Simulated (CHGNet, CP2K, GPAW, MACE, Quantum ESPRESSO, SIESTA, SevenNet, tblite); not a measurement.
# How far do other methods lie from plane waves? Zhiqinite (Fddd), TiSi2 (72 atoms)

One geometry of Zhiqinite (Fddd), TiSi2 (72 atoms) is solved by several programs and methods. How far do their forces lie from a plane-wave PBE run?

Results are calculated, not measured.

The database entry behind the starting cell is an old determination (1939), so it need not match the best structure at ambient conditions.

## (1) The structure

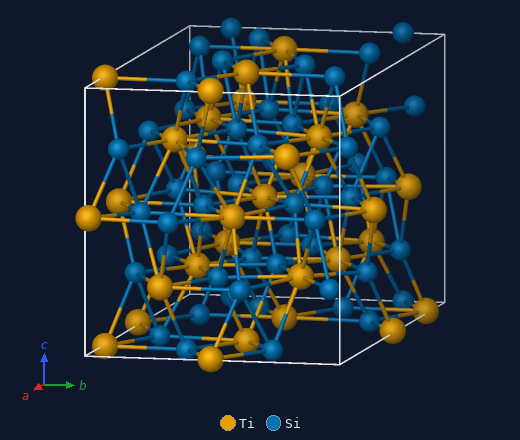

The cell (titanium orange, silicon blue). Bonds to atoms that aren't drawn are left out. Some periodic images of atoms are drawn too.

The cell holds 72 atoms (24 Ti and 48 Si), with edges of 14.32, 8.24 and 8.52 Å. Recipe: TiSi2, space group Fddd, structure from the Crystallography Open Database, 3 x 1 x 1 conventional cells; every coordinate displaced by a Gaussian of 0.06 Å. Then every atom was moved at random, 0.02 Å r.m.s. a Cartesian component. The density is 4.12 g/cm³.

## (2) The reference input

Quantum ESPRESSO 7.5: Kohn-Sham DFT, PBE, SSSP efficiency 1.3.0 pseudopotentials, plane waves. Its input, pw.in:

```
&control
  calculation = 'scf'
  pseudo_dir = './pseudo'
  outdir = './tmp'
  disk_io = 'none'
  tprnfor = .true.
  tstress = .true.
/
&system
  ibrav = 0
  nat = 72
  ntyp = 2
  ecutwfc = 45
  ecutrho = 360
  nosym = .true.
  occupations = 'smearing'
  smearing = 'fd'
  degauss = 0.003675
/
&electrons
  conv_thr = 3.6e-07
  electron_maxstep = 100
  mixing_beta = 0.2
  mixing_mode = 'local-TF'
  diagonalization = 'david'
/
ATOMIC_SPECIES
Ti 47.867 Ti.upf
Si 28.085 Si.upf
CELL_PARAMETERS angstrom
14.31900 0.00000 0.00000
0.00000 8.23600 0.00000
0.00000 0.00000 8.52300
ATOMIC_POSITIONS crystal
Ti 0.24565 0.24876 0.25647
Ti 0.08878 0.74996 0.24015
Ti 0.08366 0.24515 0.74491
Ti 0.25268 0.75389 0.75132
[... 66 atom lines left out ...]
Si 0.67188 0.15932 0.00483
Si 0.83608 0.33175 0.99717
K_POINTS gamma
```

```console
$ OMP_NUM_THREADS=1 mpirun -np 4 pw.x -in pw.in > output.txt
```

Elapsed: 2.4 min, on 4 MPI ranks of Arm Neoverse V2, shared host; peak memory 2.8 GiB.

It converged with an r.m.s. force component of 0.78 eV/Å and a pressure of 4.2 GPa.

## (3) The other programs

- CHGNet: machine-learned potential, published weights.
- CP2K 2026.2: Gaussian basis with GTH pseudopotentials and a plane-wave density; labels give functional, basis (MOLOPT sets; SR short-range, UZH the newer set with its own potentials), grid cutoff/relative cutoff and solver (OT: orbital transformation; TRS4, TC2, SIGN: linear-scaling purification with its sparsity filter), or its built-in tight binding.
- GPAW 26.7.0: PAW with atomic orbitals (LCAO), plane waves or a real-space grid of spacing h.
- MACE: machine-learned potential, published weights.
- Quantum ESPRESSO 7.5: plane waves; labels (QE) give functional, pseudopotential set and cutoffs of waves/density.
- SIESTA 5.4.2: numerical atomic orbitals, whose automatically made sets are far from complete, with PseudoDojo norm-conserving potentials that we converted to its format (checked against plane waves on the same files for H, C, O, Si, Ge and Ca alone); labels give functional, basis size, energy shift and mesh cutoff.
- SevenNet: machine-learned potential, published weights.

All use the same cell and atoms, and the electronic-structure runs the same k-mesh.

## (4) All runs compared

Differences are against the reference: forces as r.m.s. over components, share as that over the reference's r.m.s. force, slope as the fitted ratio of a run's forces to the reference's.

| run | Δ force, r.m.s. (meV/Å) | share (%) | slope | Δ pressure (GPa) | cores | CPU time | memory (GiB) |
| --- | --- | --- | --- | --- | --- | --- | --- |
| reference | - | - | - | - | 4 | 9.4 min | 2.8 |
| CHGNet r2SCAN potential | 589 | 75.8 | 0.251 | -1.86 | 1 | - | - |
| CP2K PBE+rVV10L, DZVP-MOLOPT-SR, 800/50 Ry, diagonalisation | 17.2 | 2.21 | 1.007 | -0.0302 | 2 | - | - |
| CP2K PBE, DZVP-MOLOPT-SR, 400/50 Ry, diagonalisation (coarse) | 18.2 | 2.35 | 1.000 | 0.501 | 2 | - | - |
| CP2K PBE, DZVP-MOLOPT-SR, 800/50 Ry, diagonalisation | 14.1 | 1.81 | 1.001 | 0.506 | 4 | - | - |
| CP2K PBE, SZV-MOLOPT-SR, 800/50 Ry, diagonalisation (coarse) | 206 | 26.5 | 1.098 | 14.1 | 2 | - | - |
| CP2K PBEsol, PBE potentials, DZVP-MOLOPT-SR, 800/50 Ry, diagonalisation | 33.9 | 4.36 | 1.001 | -2.21 | 4 | - | - |
| GPAW PBE, LCAO dzp, h 0.2 Å, other mixer settings | 37.3 | 4.80 | 1.044 | - | 1 | - | - |
| GPAW PBE, plane waves 550 eV | 7.83 | 1.01 | 1.009 | 0.452 | 2 | - | - |
| MACE MPA-0 medium potential | 161 | 20.7 | 0.891 | -0.745 | 1 | - | - |
| QE PBE, sssp-1.3.0-efficiency, 35/280 Ry (coarse) | 0.652 | 0.084 | 1.000 | 0.0064 | 2 | 6.2 min | 1.8 |
| QE PBE, sssp-1.3.0-efficiency, 45/360 Ry, cg | 0.394 | 0.051 | 1.000 | -0.0333 | 4 | 30 min | 2.7 |
| SIESTA PBE, DZP, shift 0.01 Ry, mesh 200 Ry | 30.7 | 3.94 | 1.008 | 0.118 | 2 | - | - |
| SIESTA PBE, DZP, shift 0.01 Ry, mesh 500 Ry | 30.0 | 3.86 | 1.008 | 0.122 | 2 | - | - |
| SIESTA PBE, DZP, shift 0.04 Ry, mesh 500 Ry (coarse) | 56.3 | 7.24 | 1.039 | -2.65 | 2 | - | - |
| SIESTA PBE, SZP, shift 0.01 Ry, mesh 500 Ry (coarse) | 106 | 13.6 | 1.072 | 3.14 | 2 | - | - |
| SIESTA PBE, TZP, shift 0.01 Ry, mesh 500 Ry | 30.6 | 3.94 | 1.001 | -0.466 | 4 | - | - |
| SevenNet l3i5 potential | 235 | 30.2 | 0.805 | 0.0564 | 1 | - | - |

Rows marked coarse were listed beforehand as settings not expected to be converged; some can still land near the reference.

Runs without a result: GPAW PBE, LCAO dzp, h 0.2 Å (cut off at its time limit); tblite GFN1-xTB (not converged); GPAW RPBE, LCAO dzp, h 0.2 Å (cut off at its time limit).

CPU time is summed over cores on shared hosts, so it is rough.

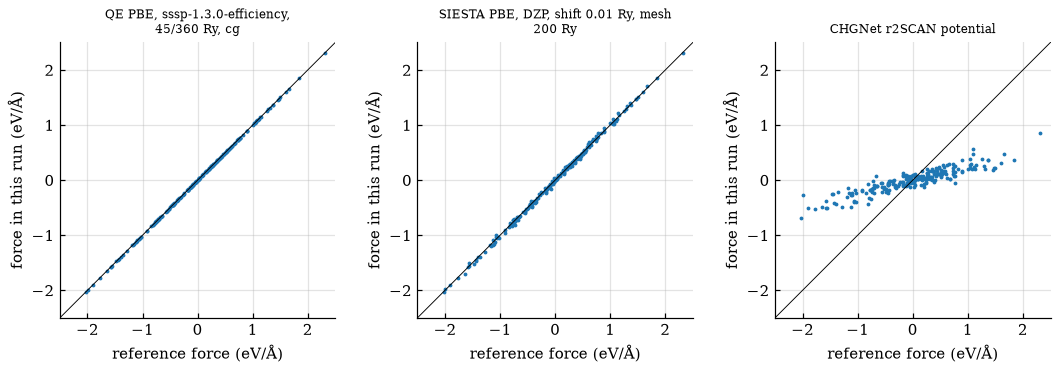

Force components against those of the reference; the line marks equality.

## (5) What came out

Forces lie from 0.051 % (QE PBE, sssp-1.3.0-efficiency, 45/360 Ry, cg) to 76 % (CHGNet r2SCAN potential) of the reference's r.m.s. force of 0.78 eV/Å away from it. Other PBE runs on plane waves or a grid: GPAW PBE, plane waves 550 eV 1.0 % and QE PBE, sssp-1.3.0-efficiency, 45/360 Ry, cg 0.051 % of the r.m.s. force; the reference has errors of its own, so differences under a few per cent don't tell which side is nearer the exact PBE result. With the reference's own potentials and cutoffs, another solver or threshold moves forces by 0.051 % (QE PBE, sssp-1.3.0-efficiency, 45/360 Ry, cg). The PBE runs in local orbitals, coarse settings apart, differ by 1.8 % (CP2K PBE, DZVP-MOLOPT-SR, 800/50 Ry, diagonalisation) to 4.8 % (GPAW PBE, LCAO dzp, h 0.2 Å, other mixer settings); basis, grid and potentials can all enter.

Machine-learned potentials differ by 21 % (MACE MPA-0 medium potential) to 76 % (CHGNet r2SCAN potential); they were trained on other programs' data, some at another functional. Among those trained on PBE data the slope goes as low as 0.81, which softening far from their training structures can give, though the reference's k-sampling is untested too. Rows with another functional or a dispersion term differ by 2.2 % (CP2K PBE+rVV10L, DZVP-MOLOPT-SR, 800/50 Ry, diagonalisation) to 4.4 % (CP2K PBEsol, PBE potentials, DZVP-MOLOPT-SR, 800/50 Ry, diagonalisation), which mixes the change of model with differences of basis and potentials, some of them made for another functional. Runs with settings chosen to be coarse differ by 0.084 % (QE PBE, sssp-1.3.0-efficiency, 35/280 Ry) to 27 % (CP2K PBE, SZV-MOLOPT-SR, 800/50 Ry, diagonalisation), their programs' other errors included. From CP2K PBE, DZVP-MOLOPT-SR, 400/50 Ry, diagonalisation to the finer CP2K PBE, DZVP-MOLOPT-SR, 800/50 Ry, diagonalisation the share falls from 2.3 to 1.8 %. From SIESTA PBE, DZP, shift 0.01 Ry, mesh 200 Ry to the finer SIESTA PBE, DZP, shift 0.01 Ry, mesh 500 Ry the share goes from 3.94 to 3.86 %, so the grid isn't what parts these runs from the reference. Pressures at PBE, coarse settings apart, lie -0.47 to +0.51 GPa from the reference's.

Caveats: The reference's pressure holds the uncorrected Pulay stress of its 45 Ry basis, so small pressure differences may be the reference's own error. Machine-learned potentials mimic data converged in k, so the reference's own k-point error enters their differences. The reference's stress is far from hydrostatic: its diagonal is 9.1, 3.7, -0.2 GPa, compression counted positive. The electronic-structure runs sample only Γ, in a cell whose shortest periodic width is 8 Å, which is coarse for a cell with partly filled levels. The reference's pressure of 4.2 GPa reflects the volume that the recipe set, positions that aren't this level's minimum and the coarse k-sampling. The reference has no spin polarisation, so local moments can't form. Where levels are smeared, the DFT runs use Fermi–Dirac occupations at 580 K (0.05 eV), and energies are free energies. The atoms were displaced at random, and shares hang on the size of the forces that this gives. The reference's cutoffs and mesh weren't converged further here.

[Logs are printed without paths, hosts, clocks, repeated set-up lines and the standing remarks that a program may print on its own settings, such as how far it seeks lower states.]

[Hosts, paths, dates, database ids (printed as entryN), source tags and the programs' standing remarks are cut or masked in the printed files.]

[Cells were taken only where this reference lay near another plane-wave run.]
